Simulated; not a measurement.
# Cu3B5Pt: from a guess to a relaxed structure, part 2 of 4

Where does this trial cell of Cu3B5Pt go when cell and atoms are let free?

DFT PBE, scalar-relativistic, plane waves, PAW. Earlier steps stand in the parts before.

**3. Rough relaxation on the coarse mesh**

File input.yaml:

```yaml
crystal:
  lattice:
    - [5.4552753, 0.0, 0.0]
    - [-2.72763765, 4.72440699, 0.0]
    - [0.0, 0.0, 3.35463444]
  atoms:
    - { symbol: Cu, position: [0.59307992, 0.0, 0.5] }
    - { symbol: Cu, position: [0.40692008, 0.40692008, 0.5] }
    - { symbol: Cu, position: [0.0, 0.59307992, 0.5] }
    - { symbol: B, position: [0.236499, 0.0, 0.0] }
    - { symbol: B, position: [0.0, 0.236499, 0.0] }
    - { symbol: B, position: [0.66666667, 0.33333333, 0.0] }
    - { symbol: B, position: [0.33333333, 0.66666667, 0.0] }
    - { symbol: B, position: [0.763501, 0.763501, 0.0] }
    - { symbol: Pt, position: [0.0, 0.0, 0.5] }
basis:
  ecutwfc: 420
kpoints:
  mp_grid: { grid: [6, 6, 6] }
hamiltonian:
  xc: pbe
scf:
  occupations: { method: gaussian, width: 0.1 }
  lower_state_search: "off"
output:
  forces: true
  stress: true
  eigenvalues: true
relax:
  adjacent_minimum: "off"
  f_tol: 0.04
  max_steps: 70
  cell: { stress_tol: 0.4 }
```

The run is started by

```console
$ dft run input.yaml --threads 1 --pin off --max-ram 2560MiB --backend cpu --events-out ev --progress --plain --runs-dir out
```

Standard output:

```text
Warning: RAYON_NUM_THREADS=1 ignored (pool sized by the plan → 1); use --threads N
Engine: dft, aarch64-unknown-linux-gnu
Pseudopotentials: kind: paw
Pseudopotential: Cu, paw, valence charge 19, recommended cutoff 420 eV (normal), Cu.paw
Pseudopotential: B, paw, valence charge 3, recommended cutoff 420 eV (normal), B.paw
Pseudopotential: Pt, paw, valence charge 18, recommended cutoff 420 eV (normal), Pt.paw
Functional definition: PBE
  parameter kappa = 0.804
  parameter beta = 0.06672455060314922
  exchange = pbe_x(kappa = kappa, mu = beta*pi^2/3)
  correlation = pbe_c(beta = beta)
Crystal: 9 atoms, lattice volume = 86.459 Å³
Basis set: ecut = 420 eV, 1673 PW (Γ), exchange–correlation on 80×80×48 points (8 copies of the dense FFT grid, shifted against one another)
Bands: 54, of which v1, the nominal top of the filled ones, is band 45 counted from 1 (44 counted from 0)
Symmetry: 12 space group operations
Space group: P-62m (ITA 189), of the structure as read, at distance tolerance 4.4e-5 Å
k-points: 28 of 216 (time reversal used)
Non-local potential: Cu, projectors of the file, l = 0: 3, l = 1: 2, l = 2: 3, l = 3: 1
Non-local potential: B, projectors of the file, l = 0: 2, l = 1: 2, l = 2: 1
Non-local potential: Pt, projectors of the file, l = 0: 3, l = 1: 2, l = 2: 2, l = 3: 1
PAW form: soft (Blöchl's): semilocal exchange-correlation on the pseudo side does not see the compensation charge
PAW one-centre angular grid: Cu, 590 points (default); XC on 64 Gauss nodes
PAW one-centre angular grid: B, 110 points (default); XC on 64 Gauss nodes
PAW one-centre angular grid: Pt, 590 points (default); XC on 64 Gauss nodes
Initial density: superposition of atomic densities (neutral atoms: chi_scale 0, normalization atom), corrected by the library's trained network
Initial wavefunctions: pseudopotential atomic-orbital guess
Functional: x = pbe(κ = 0.804, μ = 0.2195149727645171), c = pbe(β = 0.06672455060314922)
SCF iter   1: F=—  HF=-33170.097203 eV  |F-HF|=—  |Δ(HF+E_count)|=         —  Δρ=8.35e-3  dr2=4.19e-2  ethr=1.77e-3  ⟨swp⟩=6.2  Hψ=5631  notcnv=0  defer=13
preconditioner: auto → Kerker (q_TF=auto, 2.747 Å⁻¹)  [metal: Δε(μ)=0.059 eV  Ē_g=8.330 eV  σ=0.100 eV  W_gap=0.31  n_scr=32 (ndim 8)  ℏωp=30.4 eV  f_vac=0.000  D(μ)=2.82/eV (n_scr^D=26)]
SCF iter   2: F=—  HF=-33170.088826 eV  |F-HF|=—  |Δ(HF+E_count)|=   8.38e-3  Δρ=4.47e-3  dr2=1.30e-2  ethr=4.65e-5  ⟨swp⟩=2.0  Hψ=1872  notcnv=0  defer=16
SCF iter   3: F=—  HF=-33170.085833 eV  |F-HF|=—  |Δ(HF+E_count)|=   2.99e-3  Δρ=1.57e-3  dr2=1.80e-3  ethr=1.45e-5  ⟨swp⟩=2.0  Hψ=2153  notcnv=0  defer=16
SCF iter   4: F=—  HF=-33170.085456 eV  |F-HF|=—  |Δ(HF+E_count)|=   3.77e-4  Δρ=4.92e-4  dr2=2.41e-4  ethr=2.00e-6  ⟨swp⟩=2.0  Hψ=1990  notcnv=0  defer=16
SCF iter   5: F=—  HF=-33170.085393 eV  |F-HF|=—  |Δ(HF+E_count)|=   6.33e-5  Δρ=1.06e-4  dr2=1.35e-5  ethr=2.68e-7  ⟨swp⟩=2.0  Hψ=2230  notcnv=0  defer=16
SCF iter   6: F=—  HF=-33170.085400 eV  |F-HF|=—  |Δ(HF+E_count)|=   6.90e-6  Δρ=2.39e-5  dr2=5.02e-7  ethr=1.49e-8  ⟨swp⟩=2.0  Hψ=2205  notcnv=0  defer=16
SCF iter   7: F=-33170.085400 eV  HF=-33170.085400 eV  |F-HF|=1.84e-8  |Δ(HF+E_count)|=   2.81e-8  Δρ=8.44e-6  dr2=5.43e-8  ethr=1.11e-10  ⟨swp⟩=8.2  Hψ=6155  notcnv=0
SCF 1 converged in 7 iterations: F = -33170.085400 eV  dr2 = 5.43e-8
relax step   1: F+E_penalty+E_count = -33170.08539975 eV  Δ(F+E_penalty+E_count) = +0.000e0 eV  max|allowed force component| = 4.827e0 eV/Å  Δτ_max = 0.0000 Å  P = +12.103 GPa  Ω = 86.459 Å³  (7 SCF iters, dr2 threshold 1.00e-7 eV, accepted)
Crystal: 9 atoms, lattice volume = 85.430 Å³
Basis set: ecut = 420 eV, 1685 PW (Γ), exchange–correlation on 80×80×48 points (8 copies of the dense FFT grid, shifted against one another)
Initial density: handed on by an earlier stage of this run
Initial wavefunctions: those handed on with the density
iter 1 solved again at ethr=7.54e-4 eV; its pass at ethr=3.10e-3 eV (dr2=6.79e-1 eV) is discarded
SCF iter   1: F=—  HF=-33173.053732 eV  |F-HF|=—  |Δ(HF+E_count)|=         —  Δρ=3.07e-2  dr2=6.82e-1  ethr=7.54e-4  ⟨swp⟩=1.7  Hψ=6789  notcnv=0
preconditioner: auto → Kerker (q_TF=auto, 2.752 Å⁻¹)  [metal: Δε(μ)=0.056 eV  Ē_g=8.328 eV  σ=0.100 eV  W_gap=0.29  n_scr=32 (ndim 8)  ℏωp=30.6 eV  f_vac=0.000  D(μ)=3.68/eV (n_scr^D=32)]
SCF iter   2: F=—  HF=-33172.935727 eV  |F-HF|=—  |Δ(HF+E_count)|=   1.18e-1  Δρ=1.41e-2  dr2=2.22e-1  ethr=7.54e-4  ⟨swp⟩=2.0  Hψ=1757  notcnv=0
SCF iter   3: F=—  HF=-33172.885659 eV  |F-HF|=—  |Δ(HF+E_count)|=   5.01e-2  Δρ=7.89e-3  dr2=4.37e-2  ethr=2.46e-4  ⟨swp⟩=2.0  Hψ=2327  notcnv=0  defer=14
SCF iter   4: F=—  HF=-33172.873239 eV  |F-HF|=—  |Δ(HF+E_count)|=   1.24e-2  Δρ=1.73e-3  dr2=3.24e-3  ethr=4.85e-5  ⟨swp⟩=2.0  Hψ=2324  notcnv=0  defer=14
SCF iter   5: F=—  HF=-33172.872463 eV  |F-HF|=—  |Δ(HF+E_count)|=   7.76e-4  Δρ=3.70e-4  dr2=1.74e-4  ethr=3.60e-6  ⟨swp⟩=2.1  Hψ=2204  notcnv=0  defer=14
SCF iter   6: F=—  HF=-33172.872465 eV  |F-HF|=—  |Δ(HF+E_count)|=   2.39e-6  Δρ=1.02e-4  dr2=1.22e-5  ethr=1.93e-7  ⟨swp⟩=2.0  Hψ=2072  notcnv=0  defer=14
SCF iter   7: F=—  HF=-33172.872461 eV  |F-HF|=—  |Δ(HF+E_count)|=   4.11e-6  Δρ=2.12e-5  dr2=3.61e-7  ethr=1.00e-9  ⟨swp⟩=7.3  Hψ=7521  notcnv=0
SCF iter   8: F=-33172.872461 eV  HF=-33172.872462 eV  |F-HF|=4.59e-8  |Δ(HF+E_count)|=   2.71e-7  Δρ=7.79e-6  dr2=6.66e-8  ethr=4.01e-10  ⟨swp⟩=4.3  Hψ=4596  notcnv=0
SCF 2 converged in 8 iterations: F = -33172.872461 eV  dr2 = 6.66e-8
relax step   2: F+E_penalty+E_count = -33172.87246148 eV  Δ(F+E_penalty+E_count) = -2.787e0 eV  max|allowed force component| = 2.407e0 eV/Å  Δτ_max = 0.1960 Å  P = -0.171 GPa  Ω = 85.430 Å³  energy of the carried Pulay correction = +1.383e-3 eV  (8 SCF iters, dr2 threshold 9.00e-7 eV, accepted)
Crystal: 9 atoms, lattice volume = 78.877 Å³
Basis set: ecut = 420 eV, 1565 PW (Γ), exchange–correlation on 80×80×48 points (8 copies of the dense FFT grid, shifted against one another)
SCF iter   1: F=—  HF=-33175.297737 eV  |F-HF|=—  |Δ(HF+E_count)|=         —  Δρ=6.41e-2  dr2=3.67e0  ethr=3.10e-3  ⟨swp⟩=5.4  Hψ=6041  notcnv=0  defer=10
preconditioner: auto → Kerker (q_TF=auto, 2.789 Å⁻¹)  [metal: Δε(μ)=0.022 eV  Ē_g=8.878 eV  σ=0.100 eV  W_gap=0.12  n_scr=26 (ndim 8)  ℏωp=31.8 eV  f_vac=0.000  D(μ)=2.78/eV (n_scr^D=26)]
SCF iter   2: F=—  HF=-33174.766862 eV  |F-HF|=—  |Δ(HF+E_count)|=   5.31e-1  Δρ=2.67e-2  dr2=1.08e0  ethr=3.10e-3  ⟨swp⟩=2.1  Hψ=1927  notcnv=0  defer=96
SCF iter   3: F=—  HF=-33174.532447 eV  |F-HF|=—  |Δ(HF+E_count)|=   2.34e-1  Δρ=1.86e-2  dr2=2.82e-1  ethr=1.20e-3  ⟨swp⟩=2.2  Hψ=2171  notcnv=0  defer=96
SCF iter   4: F=—  HF=-33174.462801 eV  |F-HF|=—  |Δ(HF+E_count)|=   6.96e-2  Δρ=3.55e-3  dr2=1.25e-2  ethr=3.14e-4  ⟨swp⟩=2.0  Hψ=2367  notcnv=0  defer=96
SCF iter   5: F=—  HF=-33174.459994 eV  |F-HF|=—  |Δ(HF+E_count)|=   2.81e-3  Δρ=1.42e-3  dr2=1.92e-3  ethr=1.38e-5  ⟨swp⟩=2.0  Hψ=2507  notcnv=0  defer=96
SCF iter   6: F=—  HF=-33174.459844 eV  |F-HF|=—  |Δ(HF+E_count)|=   1.50e-4  Δρ=2.91e-4  dr2=1.32e-4  ethr=2.13e-6  ⟨swp⟩=2.0  Hψ=2020  notcnv=0  defer=96
SCF iter   7: F=—  HF=-33174.459838 eV  |F-HF|=—  |Δ(HF+E_count)|=   5.99e-6  Δρ=1.17e-4  dr2=1.30e-5  ethr=1.46e-7  ⟨swp⟩=2.2  Hψ=2396  notcnv=0  defer=96
SCF iter   8: F=—  HF=-33174.459838 eV  |F-HF|=—  |Δ(HF+E_count)|=   1.77e-7  Δρ=2.54e-5  dr2=6.47e-7  ethr=1.00e-9  ⟨swp⟩=9.7  Hψ=8147  notcnv=0
SCF iter   9: F=-33174.459838 eV  HF=-33174.459838 eV  |F-HF|=2.67e-8  |Δ(HF+E_count)|=   1.04e-7  Δρ=7.20e-6  dr2=5.03e-8  ethr=7.19e-10  ⟨swp⟩=4.9  Hψ=6073  notcnv=0
SCF 3 converged in 9 iterations: F = -33174.459838 eV  dr2 = 5.03e-8
relax step   3: F+E_penalty+E_count = -33174.45983791 eV  Δ(F+E_penalty+E_count) = -1.587e0 eV  max|allowed force component| = 8.492e-1 eV/Å  Δτ_max = 0.1995 Å  P = +14.867 GPa  Ω = 78.877 Å³  energy of the carried Pulay correction = +1.060e-2 eV  (9 SCF iters, dr2 threshold 9.00e-7 eV, accepted)
[... 13 lines left out ...]
relax step   4: F+E_penalty+E_count = -33174.87180069 eV  Δ(F+E_penalty+E_count) = -4.120e-1 eV  max|allowed force component| = 3.581e-1 eV/Å  Δτ_max = 0.0987 Å  P = +3.085 GPa  Ω = 83.439 Å³  energy of the carried Pulay correction = +4.107e-3 eV  (8 SCF iters, dr2 threshold 9.00e-7 eV, accepted)
[... 11 lines left out ...]
relax step   5: F+E_penalty+E_count = -33174.90895556 eV  Δ(F+E_penalty+E_count) = -3.715e-2 eV  max|allowed force component| = 1.111e-1 eV/Å  Δτ_max = 0.0301 Å  P = +1.013 GPa  Ω = 84.597 Å³  energy of the carried Pulay correction = +2.515e-3 eV  (6 SCF iters, dr2 threshold 9.00e-7 eV, accepted)
[... 11 lines left out ...]
relax step   6: F+E_penalty+E_count = -33174.91188101 eV  Δ(F+E_penalty+E_count) = -2.925e-3 eV  max|allowed force component| = 4.354e-2 eV/Å  Δτ_max = 0.0183 Å  P = -0.447 GPa  Ω = 85.226 Å³  energy of the carried Pulay correction = +1.659e-3 eV  (6 SCF iters, dr2 threshold 9.00e-7 eV, accepted)
[... 12 lines left out ...]
relax step   7: F+E_penalty+E_count = -33174.91253186 eV  Δ(F+E_penalty+E_count) = -6.508e-4 eV  max|allowed force component| = 2.218e-3 eV/Å  Δτ_max = 0.0042 Å  P = +0.005 GPa  Ω = 85.090 Å³  energy of the carried Pulay correction = +1.844e-3 eV  (6 SCF iters, dr2 threshold 6.08e-7 eV, accepted)
Basis set: ecut = 420 eV, 1651 PW (Γ), exchange–correlation on 72×72×50 points (8 copies of the dense FFT grid, shifted against one another)
Initial wavefunctions: pseudopotential atomic-orbital guess (no wavefunctions were taken with the density)
iter 1 solved again at ethr=7.83e-8 eV; its pass at ethr=3.10e-3 eV (dr2=7.05e-5 eV) is discarded
SCF iter   1: F=—  HF=-33174.911965 eV  |F-HF|=—  |Δ(HF+E_count)|=         —  Δρ=1.06e-3  dr2=2.59e-5  ethr=7.83e-8  ⟨swp⟩=3.2  Hψ=8981  notcnv=0
preconditioner: auto → Kerker (q_TF=auto, 2.754 Å⁻¹)  [metal: Δε(μ)=0.020 eV  Ē_g=8.549 eV  σ=0.100 eV  W_gap=0.11  n_scr=26 (ndim 8)  ℏωp=30.7 eV  f_vac=0.000  D(μ)=3.74/eV (n_scr^D=32)]
SCF iter   2: F=—  HF=-33174.913661 eV  |F-HF|=—  |Δ(HF+E_count)|=   1.70e-3  Δρ=5.57e-4  dr2=1.65e-5  ethr=2.87e-8  ⟨swp⟩=2.2  Hψ=2338  notcnv=0
SCF iter   3: F=—  HF=-33174.914207 eV  |F-HF|=—  |Δ(HF+E_count)|=   5.46e-4  Δρ=1.05e-4  dr2=5.36e-7  ethr=1.83e-8  ⟨swp⟩=2.7  Hψ=2295  notcnv=0
SCF iter   4: F=—  HF=-33174.914224 eV  |F-HF|=—  |Δ(HF+E_count)|=   1.66e-5  Δρ=1.01e-5  dr2=3.18e-8  ethr=5.96e-10  ⟨swp⟩=2.0  Hψ=2778  notcnv=0
SCF iter   5: F=—  HF=-33174.914224 eV  |F-HF|=—  |Δ(HF+E_count)|=   1.67e-7  Δρ=4.65e-6  dr2=3.99e-9  ethr=3.53e-11  ⟨swp⟩=2.0  Hψ=2775  notcnv=0
SCF iter   6: F=-33174.914224 eV  HF=-33174.914224 eV  |F-HF|=2.98e-10  |Δ(HF+E_count)|=   2.62e-8  Δρ=9.20e-7  dr2=5.35e-10  ethr=4.43e-12  ⟨swp⟩=4.2  Hψ=4614  notcnv=0
SCF 8 converged in 6 iterations: F = -33174.914224 eV  dr2 = 5.35e-10
relax step   8: F+E_penalty+E_count = -33174.91422412 eV  Δ(F+E_penalty+E_count) = -1.692e-3 eV  max|allowed force component| = 1.086e-3 eV/Å  Δτ_max = 0.0000 Å  P = +0.044 GPa  Ω = 85.090 Å³  stress off target by 2.14e-1 GPa  SCF on the basis re-selected at this cell (its energy is not comparable with the rows above)  (6 SCF iters)
basis re-selected at this cell: Δ(F+E_penalty+E_count) = -1.692e-3 eV, ΔP = +0.039 GPa vs the last step (what re-selecting the basis moved, of the pressure what is left beyond the Pulay correction that the steps carried, after the strain that the cell walked since its last selection, with what the two solves' SCF thresholds leave and, on support functions, any second-order correction that the steps lacked; it is no measure of the basis error at this ecutwfc). The dense FFT grid was sized anew with the basis: this SCF ran on 36×36×25 points, the steps before it on 40×40×24, so part of this shift can come from that change (see relax.cell in the input reference). This SCF's stress stands 2.14e-1 GPa from its target on what of the cell is left free (relax.cell.stress_tol is 4.00e-1 GPa) and its largest allowed force component is 1.09e-3 eV/Å (relax.f_tol is 4.00e-2 eV/Å): within both
SCF converged after 6 iterations
Free energy (F): -33174.914224 eV
Harris-Foulkes:  -33174.914224 eV  (|F-HF|=2.98e-10)
Internal energy: -33174.895520 eV  (E = F + TS)
E sigma→0 (E₀):  -33174.904872 eV
Entropy (-TS):   -0.018704 eV (-2.078 meV/atom)
Fermi energy:    15.362862 eV
--- Per-component energies (eV) ---
  E_band       = -1321.686512
  E_kinetic    = 1770.297209
  E_local      = -16659.439230  (includes V_loc(G=0)·N_el)
  E_nonlocal   = 1428.349890
  E_hartree    = 7316.377594
  E_xc         = -689.983314
  E_vxc        = -839.111154  (∫ρ·V_xc dr)
  E_paw        = -14833.965527  (= ΣΔE_a)
  E_vpaw       = -1654.537172  (= ΣTr[D̂ρ^β])
  E_aug_tail   = 0.001021  (compensation charges beyond the density's cutoff)
  E_ewald      = -11506.533163
  E_smearing   = -0.018704  (= −TS)
  E_closure    = -0.000000  (closes the sum)
  Σ components = -33174.914224   (vs F -33174.914224, Δ=0.00e0)
--- Forces (eV/Å), atoms counted from 1 ---
  atom   1  Cu     0.00108566     0.00000000     0.00000000
  atom   2  Cu    -0.00054283    -0.00094021     0.00000000
  atom   3  Cu    -0.00054283     0.00094021     0.00000000
  atom   4  B     -0.00033904    -0.00000000     0.00000000
  atom   5  B      0.00016952    -0.00029362     0.00000000
  atom   6  B     -0.00000000     0.00000000     0.00000000
  atom   7  B     -0.00000000    -0.00000000     0.00000000
  atom   8  B      0.00016952     0.00029362     0.00000000
  atom   9  Pt    -0.00000000     0.00000000     0.00000000
  max |Σ_I F_I| component: 1.94e-16 eV/Å
--- Stress (GPa, compression-positive) ---
       -0.040583       0.000000       0.000000
        0.000000      -0.040583       0.000000
        0.000000       0.000000       0.214491
  P = ⅓ Tr σ = 0.0444 GPa (0.444 kbar)
--- Band table (eV; the first three rows and the last of 28) ---
  k-point 0: bands = ["-97.7081", "-97.7032", "-97.7032", "-83.2915", "-55.1382", "-55.1325", "-55.1325", "-55.0975", "-55.0975", "-55.0747", "-55.0582", "-55.0062", "-55.0062", "-37.5837", "-37.4996", "-37.4996", "2.4273", "7.0488", "7.0488", "7.8545", "8.5168", "9.8644", "9.9159", "9.9159", "10.1383", "10.1383", "10.3868", "10.3868", "10.5333", "10.7834", "11.2383", "11.9951", "11.9951", "12.4951", "12.4951", "12.9270", "13.0799", "13.0799", "13.2167", "13.6036", "13.6036", "14.5483", "14.5483", "15.2194", "17.6559", "17.6559", "18.4231", "18.4231", "19.2589", "19.5988", "20.2074", "20.6777", "21.5491", "21.5491"]
  k-point 1: bands = ["-97.7081", "-97.7032", "-97.7032", "-83.2915", "-55.1383", "-55.1326", "-55.1326", "-55.0975", "-55.0975", "-55.0747", "-55.0582", "-55.0062", "-55.0062", "-37.5866", "-37.4994", "-37.4994", "2.7116", "7.2490", "7.2490", "7.7819", "8.7513", "9.1811", "9.1811", "9.2654", "10.3761", "10.3761", "10.6671", "10.8433", "11.1199", "11.1199", "11.3412", "12.0388", "12.0388", "12.4262", "12.4262", "12.6019", "13.0092", "13.0092", "13.2187", "13.4919", "13.4919", "14.1794", "14.1794", "15.3109", "17.3240", "17.3553", "17.3553", "18.3411", "18.3411", "19.5183", "20.5639", "21.1233", "21.1233", "22.7873"]
  k-point 2: bands = ["-97.7081", "-97.7032", "-97.7032", "-83.2914", "-55.1387", "-55.1330", "-55.1330", "-55.0975", "-55.0975", "-55.0747", "-55.0581", "-55.0062", "-55.0062", "-37.5924", "-37.4989", "-37.4989", "3.4943", "7.3737", "7.6168", "7.6168", "7.6587", "8.9485", "8.9485", "9.8463", "10.2230", "10.2230", "10.9024", "11.4319", "11.6444", "11.7803", "11.7803", "12.1196", "12.1196", "12.3190", "12.3190", "12.3603", "12.9261", "12.9261", "13.2290", "13.2729", "13.2729", "13.8911", "13.8911", "14.4711", "15.2285", "16.2979", "16.2979", "18.2854", "18.6630", "18.6630", "20.1126", "20.1126", "22.8654", "23.8266"]
  k-point 27: bands = ["-97.7057", "-97.7057", "-97.7032", "-83.2914", "-55.1360", "-55.1360", "-55.1331", "-55.0948", "-55.0859", "-55.0859", "-55.0323", "-55.0323", "-55.0086", "-37.5954", "-37.4996", "-37.4996", "5.2808", "5.2808", "6.8721", "8.5584", "8.5584", "8.9379", "9.4127", "9.4127", "10.8978", "10.8978", "11.4966", "11.4966", "11.5681", "11.6102", "11.6706", "11.6706", "11.7865", "11.9459", "11.9459", "12.0130", "12.4586", "12.4586", "12.8007", "13.0781", "13.0941", "13.2538", "13.2538", "14.6602", "14.6602", "15.2220", "18.0142", "18.0142", "19.2632", "19.5927", "19.5927", "22.5592", "22.5592", "23.3538"]
--- Relaxed structure (7 steps of the walk, 7 accepted, 1 SCFs on fresh bases) ---
  F+E_penalty+E_count = -33174.91422412 eV   max|allowed force component| = 1.086e-3 eV/Å   (the final SCF, on the basis selected at the relaxed cell)
  cell:  # Å, volume = 85.0896 Å³
    - [5.229207412197344, 3.9600698672305015e-35, 0.0]
    - [-2.614603706098672, 4.528626460620784, 0.0]
    - [0.0, 0.0, 3.593138437750827]
  atoms:
    - { symbol: Cu, position: [0.5124673738342693, -4.895777689020442e-19, 0.5] }
    - { symbol: Cu, position: [0.48753262616573056, 0.4875326261657306, 0.5] }
    - { symbol: Cu, position: [5.551115123125783e-17, 0.5124673738342694, 0.5] }
    - { symbol: B, position: [0.31214966478271566, -4.895777689020456e-19, 0.0] }
    - { symbol: B, position: [2.7755575615628914e-17, 0.3121496647827157, 0.0] }
    - { symbol: B, position: [0.6666666666666666, 0.3333333333333333, 0.0] }
    - { symbol: B, position: [0.3333333333333333, 0.6666666666666666, 0.0] }
    - { symbol: B, position: [0.6878503352172842, 0.6878503352172843, 0.0] }
    - { symbol: Pt, position: [4.530226991903256e-19, -4.895777689020441e-19, 0.5] }
```

Wall time 3.6 min (1 thread of Arm Neoverse N1, shared host); peak memory 0.41 GiB.

Relaxation path:

| step | E - E(step 1) (eV/cell) | largest force component (eV/Å) | pressure (GPa) | volume (Å³) |
| --- | --- | --- | --- | --- |
| 1 | 0.0000 | 4.8269 | 12.10 | 86.46 |
| 2 | -2.7871 | 2.4067 | -0.17 | 85.43 |
| 3 | -4.3744 | 0.8492 | 14.87 | 78.88 |
| 4 | -4.7864 | 0.3581 | 3.09 | 83.44 |
| 5 | -4.8236 | 0.1111 | 1.01 | 84.60 |
| 6 | -4.8265 | 0.0435 | -0.45 | 85.23 |
| 7 | -4.8271 | 0.0022 | 0.01 | 85.09 |
| 8 | -4.8288 | 0.0011 | 0.04 | 85.09 |

Step 1 is the start. Step 8 repeats the geometry before it on a plane-wave basis chosen anew for that cell, so its energy need not be comparable with the rows above.

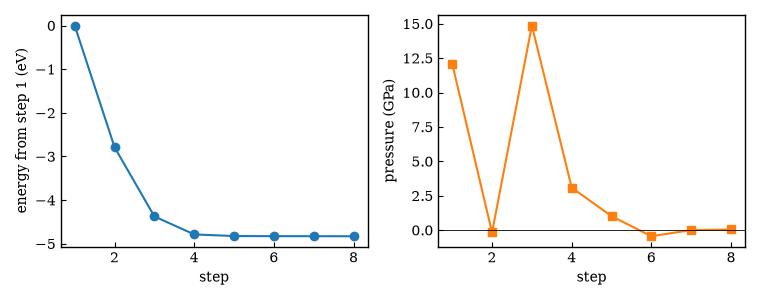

Energy and pressure along the relaxation.

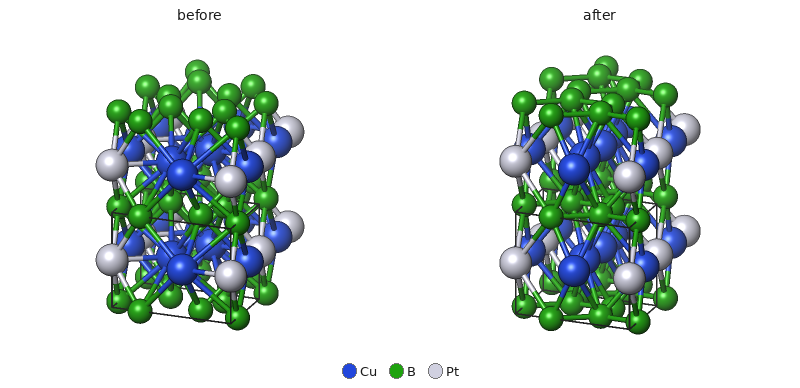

The structure before (left) and after (right) the relaxation, drawn at the same scale.

|  | before | after | change |
| --- | --- | --- | --- |
| a (Å) | 5.455 | 5.229 | -4.1 % |
| b (Å) | 5.455 | 5.229 | -4.1 % |
| c (Å) | 3.355 | 3.593 | +7.1 % |
| volume (Å³/atom) | 9.61 | 9.45 | -1.6 % |
| shortest distance (Å) | 2.116 | 1.801 | -14.9 % |
| space group (0.01 Å) | P-62m | P-62m | same |

Forces and stress were held to the start's 12 operations: a distortion of lower symmetry was not tested.

(Continued in part 3 of 4.)
